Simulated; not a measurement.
# CH₃Cl₂In: a short trajectory

Aim: follow CH₃Cl₂In for 20 steps with a Langevin thermostat (500 K) and see how far bonds stretch and how energy moves between motion and potential.

The runs use an electronic-structure code, Gaussian basis; r2SCAN/def2-SVP.

## Step 1: The geometry

An earlier PBE0-D4 in a triple-zeta def2 set relaxation fixed the geometry. In takes the def2 core potential; no spin-orbit term is included.

SMILES `[CH3][In]([Cl])[Cl]`, 7 atoms, charge 0, spin multiplicity 1.

Atoms are counted from 1 here; the program's logs count them from 0.

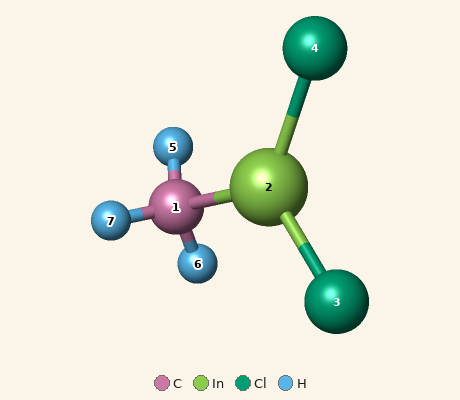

The geometry (carbon pink, indium green, chlorine teal, hydrogen blue); atoms are numbered from 1 in the order of the file.

## Step 2: The run

in.yaml reads:

```yaml
crystal:
  periodic: [false, false, false]
  atoms:
    - {symbol: C, position_ang: [-0.232274, 1.103485, -0.112360]}
    - {symbol: In, position_ang: [0.196551, -0.967271, 0.102805]}
    - {symbol: Cl, position_ang: [1.981065, -1.815441, 1.323886]}
    - {symbol: Cl, position_ang: [-1.053600, -2.673158, -0.857733]}
    - {symbol: H, position_ang: [-1.273295, 1.227514, -0.405020]}
    - {symbol: H, position_ang: [-0.036948, 1.609087, 0.832136]}
    - {symbol: H, position_ang: [0.418500, 1.515794, -0.883714]}
basis:
  gaussian: {orbitals: def2-SVP}
hamiltonian: {xc: {name: r2SCAN}}
md: {timestep: 2 fs, n_steps: 20, ensemble: nvt_langevin, temperature: 500, initial_velocities: maxwell_boltzmann, friction: 0.01, seed: 512}
```

Command:

```bash
$ dft run in.yaml --threads 4 --pin off --events-out ev --progress --plain --max-ram 10444MiB
```

The log of the run, shortened:

```text
Functional definition: r2SCAN
  name "r2SCAN"
  cite "Furness, Kaplan, Ning, Perdew & Sun, J. Phys. Chem. Lett. 11, 8208 (2020) doi:10.1021/acs.jpclett.0c02405"
  cite "Furness, Kaplan, Ning, Perdew & Sun, J. Phys. Chem. Lett. 11, 9248 (2020) doi:10.1021/acs.jpclett.0c03077"
  parent r2scan
[...]
1038 factors; their error is unknown
[...]
mean field -31298.96274111 eV, -1150.2156655370 hartree, gradient 3.3e-5 eV, S^2 0.000000; 0 other end points of the search recorded, 0 dependent functions left out
[...]
reference -31298.96275526 eV, -1150.2156660570 hartree; 32, 32 occupied and 59, 59 virtual orbitals, 1038 factors
md step     0: t =     0.00 fs  T =   428.6 K  F+E_penalty+E_count = -31298.96274111 eV  E_kin = 0.387780 eV  (27 SCF iters)
[...]
md step     5: t =    10.00 fs  T =   333.5 K  F+E_penalty+E_count = -31298.83790740 eV  E_kin = 0.301801 eV  (29 SCF iters)
[...]
md step    10: t =    20.00 fs  T =   317.0 K  F+E_penalty+E_count = -31298.82864850 eV  E_kin = 0.286862 eV  (30 SCF iters)
[...]
md step    15: t =    30.00 fs  T =   306.7 K  F+E_penalty+E_count = -31298.83652800 eV  E_kin = 0.277509 eV  (31 SCF iters)
[...]
md step    19: t =    38.00 fs  T =   357.8 K  F+E_penalty+E_count = -31298.84578802 eV  E_kin = 0.323712 eV  (29 SCF iters)
[...]
md step    20: t =    40.00 fs  T =   359.6 K  F+E_penalty+E_count = -31298.84720358 eV  E_kin = 0.325356 eV  (30 SCF iters)
Total energy: -31298.84721779 eV, -1150.2114201333 hartree
Atom 0 at    -0.207808     1.126859    -0.112184 Å, force     1.179128     0.077638     1.054905 eV/Å
Atom 1 at     0.152297    -0.968191     0.042654 Å, force    -0.213136    -0.234344     0.289638 eV/Å
Atom 2 at     1.945520    -1.842442     1.315139 Å, force    -0.056234     0.133116    -0.134094 eV/Å
Atom 3 at    -1.182893    -2.772609    -0.645937 Å, force    -0.040850    -0.005004    -0.108337 eV/Å
Atom 4 at    -1.014148     1.477364    -0.701408 Å, force    -1.069331     0.014070    -1.310650 eV/Å
Atom 5 at    -0.452584     1.518357     0.897754 Å, force     0.593340    -0.222460    -0.088050 eV/Å
Atom 6 at     0.762188     1.509053    -0.492441 Å, force    -0.392916     0.236986     0.296587 eV/Å
Dipole moment:    -0.127432     0.820190    -0.179636 e Å
```

Wall time 48 s (4 threads of Arm Neoverse V1, shared host).

## Step 3: The trajectory

Step by step, with energies from the first frame:

```csv
time (fs),T (K),potential (meV),In2–Cl3 (Å)
0.0,429,0.0,2.323
2.0,378,43.8,2.302
4.0,369,58.9,2.284
6.0,346,105.7,2.269
8.0,351,129.5,2.256
10.0,334,124.8,2.248
12.0,268,187.3,2.243
14.0,265,190.8,2.241
16.0,230,219.9,2.244
18.0,271,186.9,2.249
20.0,317,134.1,2.253
22.0,301,136.2,2.260
24.0,318,116.4,2.269
26.0,276,157.1,2.280
28.0,372,123.7,2.294
30.0,307,126.2,2.308
32.0,342,92.7,2.321
34.0,311,106.1,2.332
36.0,308,147.6,2.342
38.0,358,117.0,2.353
40.0,360,115.5,2.366
```

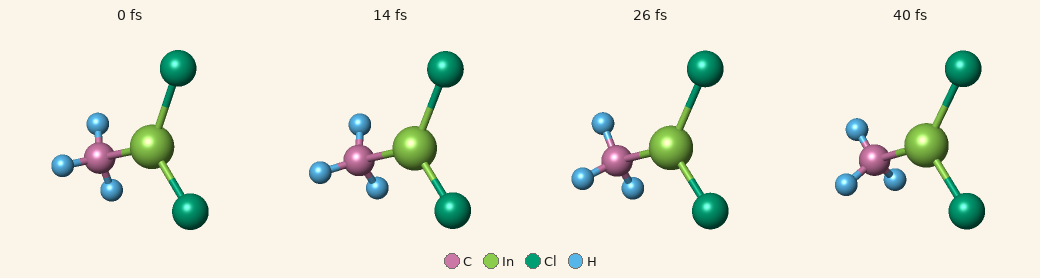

Four frames; sticks are those of the first frame.

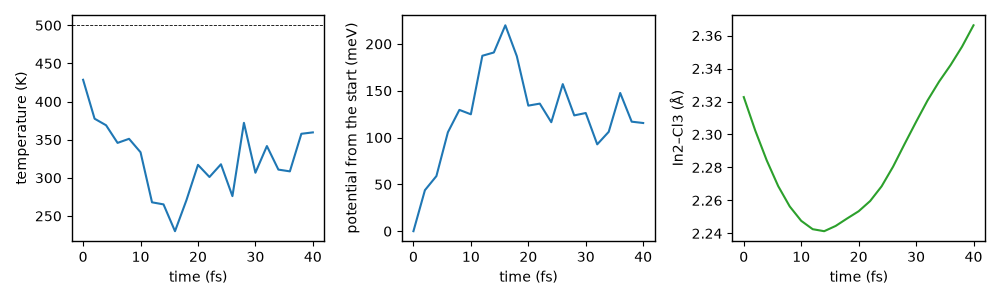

Temperature (the set value dashed), potential energy and the bond that swings most.

Positions (Å) and forces (eV/Å) at 40.0 fs:

```xyz
7

C    -0.208    1.127   -0.112    1.179    0.078    1.055
In    0.152   -0.968    0.043   -0.213   -0.234    0.290
Cl    1.946   -1.842    1.315   -0.056    0.133   -0.134
Cl   -1.183   -2.773   -0.646   -0.041   -0.005   -0.108
H    -1.014    1.477   -0.701   -1.069    0.014   -1.311
H    -0.453    1.518    0.898    0.593   -0.222   -0.088
H     0.762    1.509   -0.492   -0.393    0.237    0.297
```

## Step 4: What came out

| quantity | value |
| --- | --- |
| length | 20 steps of 2.0 fs |
| temperature, first and last frame | 429, 360 K |
| temperature, second half | mean 324 K, from 276 to 372 K |
| swing of the potential | 220 meV |
| range of In2–Cl3 | 2.241 to 2.366 Å |

What this shows: The temperature starts at 429 K and ranges from 230 to 429 K; in so small a system it swings widely. The first value differs from the one set because the log counts other degrees of freedom than the draw of velocities did. In2–Cl3 swings most, by 0.12 Å; no bond breaks. A run of 40 fs gives no averages.
